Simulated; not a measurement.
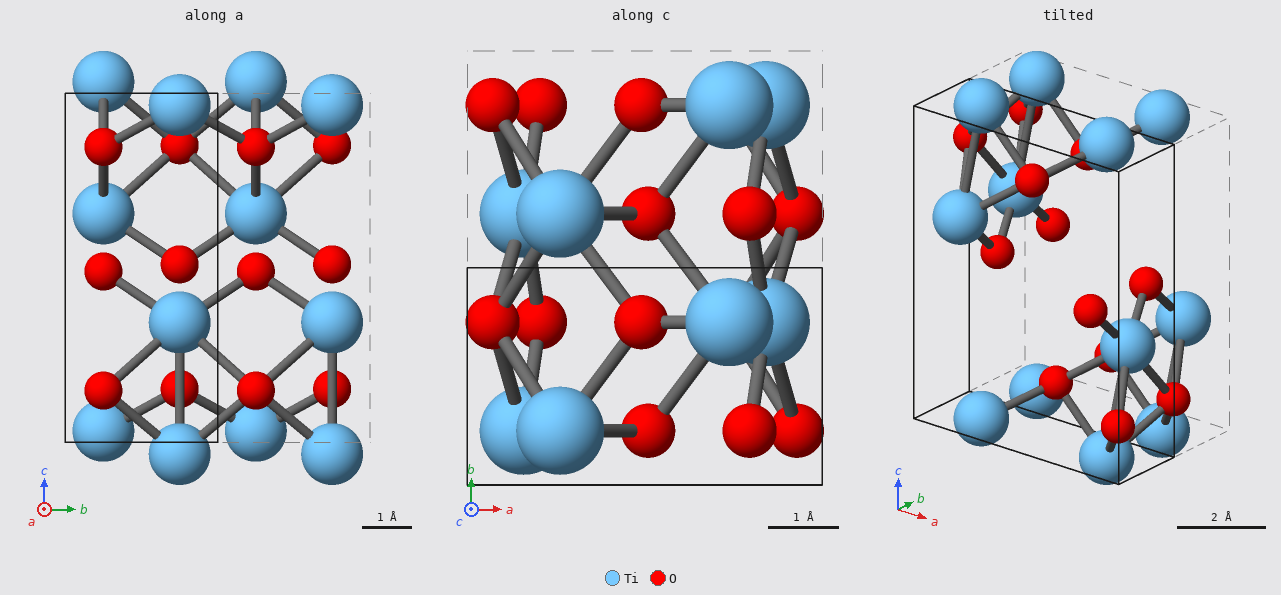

A ball-and-stick rendering, viewed along the a axis, along the c axis and slightly off an axis. A 1×2×1 array of cells is drawn; the conventional unit cell has the solid edges. Cell: a = 5.242 Å, b = 3.136 Å, c = 7.337 Å, α = 90.00°, β = 101.92°, γ = 90.00°.

What structure is drawn here?

- Formula: Ti$_{2}$O$_{3}$.
- The structure has P2_1/m (No. 11) symmetry and a primitive monoclinic lattice.
- The cell holds 10 atoms (4 Ti, 6 O), Z = 2.
- Neighbours within bonding distance: Ti 7 and O 3 to 5 (mean 4.0). Not all metal-metal contacts are counted.

Origin of the cell: a structure listed in the Materials Project. Earlier steps of the study, as a rule a relaxation of our own, may have changed the cell and positions, so they can lie some per cent off the listed ones. It was set up as input for a calculation with the program.

Run time: the r2SCAN+U cell relaxation behind this (10 atoms in its input) was stopped at its time limit after 12 min of wall time on 2 threads of Arm Neoverse N1, with a peak memory of 1.9 GiB. The host was shared, and the program was a development build.
